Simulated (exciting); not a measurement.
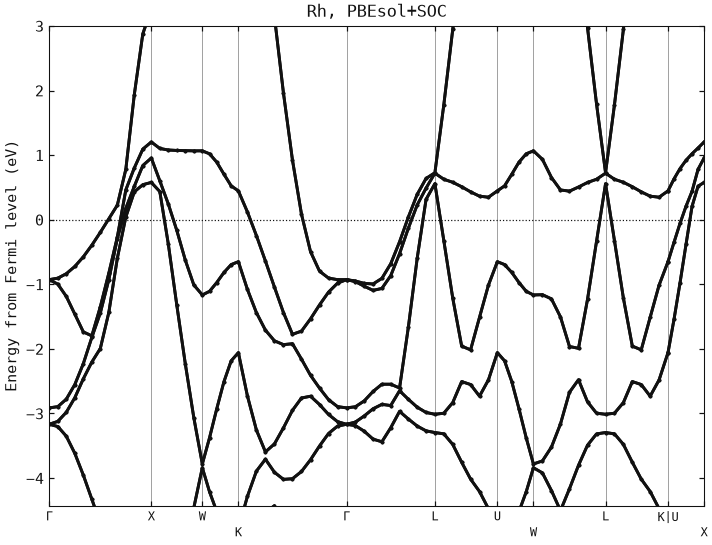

Band structure. Energies are counted from the Fermi level.

### What lattice type does the k path imply?

A face-centred cubic lattice: the path Γ–X–W–K–Γ–L–U–W–L–K|U–X runs through the special points of its Brillouin zone.

System: fcc Rh, space group Fm-3m (No. 225), 1 atom in the primitive cell.

```cif
data_structure
_symmetry_space_group_name_H-M 'P 1'
_symmetry_Int_Tables_number 1
_cell_length_a 2.6840
_cell_length_b 2.6840
_cell_length_c 2.6840
_cell_angle_alpha 60.000
_cell_angle_beta 60.000
_cell_angle_gamma 60.000
_cell_volume 13.67
loop_
_atom_site_label
_atom_site_type_symbol
_atom_site_fract_x
_atom_site_fract_y
_atom_site_fract_z
_atom_site_occupancy
Rh1 Rh 0.00000 0.00000 0.00000 1
```

Level of theory: PBEsol, all-electron LAPW+lo, shipped species files, valence relativity iora*, spin-orbit coupling, no magnetisation, 9×9×9 k mesh, Fermi-Dirac smearing of 0.05 eV; code exciting sodium.

### Metal, semiconductor or insulator?

A metal: 8 spinor bands cross the Fermi level along this path (the two partners of a degenerate pair count as two).

### On which lines of the path do bands cross the Fermi level?

Bands cross the Fermi level on Γ–X, X–W, K–Γ, Γ–L, L–U, W–L, L–K and U–X, and not on W–K and U–W.

The k mesh is thin for a metal, so its Fermi level is uncertain by some hundredths of an eV. Bands are joined in order of energy, so crossings between the computed points show as kinks or gaps.

The PBEsol band structure with spin-orbit coupling behind this needed 80 s on one thread of Intel Xeon Platinum 8488C (Sapphire Rapids). The command was `OMP_NUM_THREADS=1 exciting_smp`. The host was shared with other jobs, which can slow a run.
